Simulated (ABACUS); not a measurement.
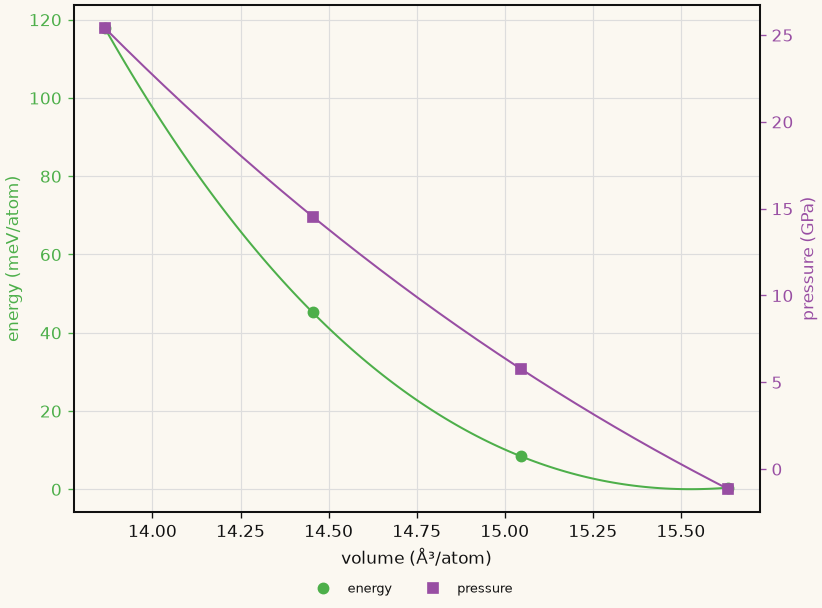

The figure shows the energy and pressure against volume for Pd, space group Fm-3m (No. 225).

Structure:
```yaml
crystal:
  lattice:
    - [0.00000, 1.94650, 1.94650]
    - [1.94650, 0.00000, 1.94650]
    - [1.94650, 1.94650, 0.00000]
  atoms:
    - { symbol: Pd, position: [0.00000, 0.00000, 0.00000] }
```

Computed with ABACUS 3.10.1: DFT in plane waves or numerical atomic orbitals with pseudopotentials, no spin polarisation; energies at scaled volumes of the given cell, shape and fractions fixed, counted from the fit's minimum, third-order Birch-Murnaghan fit. Level: BLYP.

| setting | value |
| --- | --- |
| k mesh | 11×11×11 |
| occupations | Fermi–Dirac |
| smearing width | 0.05 eV |
| potentials | SG15 ONCV 1.2 PBE |
| wave cutoff | 1361 eV |
| density cutoff | 5442 eV |
| program settings | basis DZP |

> What equilibrium volume and bulk modulus follow from the curve?

A third-order Birch–Murnaghan fit gives V0 = 15.53 Å³/atom, B0 = 170 GPa and B′ = 4.9.

> How does the pressure vary with volume?

It falls from 25.40 GPa at volume 13.865 Å³/atom to −1.16 GPa at 15.635 Å³/atom, and changes sign near 15.54 Å³/atom.

Keep in mind: home made orbitals.

The computed values:

```tsv
volume (Å³/atom)	energy (meV/atom)	pressure (GPa)
13.865	118	25.40
14.455	45	14.54
15.045	8	5.78
15.635	0	-1.16
```

Cost: 5 timed runs behind this (BLYP equation of state) needed 3 to 13 s of wall time each (median 3.3 s), on 4 MPI ranks of Intel Xeon Platinum 8559C (Emerald Rapids). Launch command: `OMP_NUM_THREADS=1 mpirun -np 4 abacus > log`. The hosts were shared with other jobs, which can slow a run.
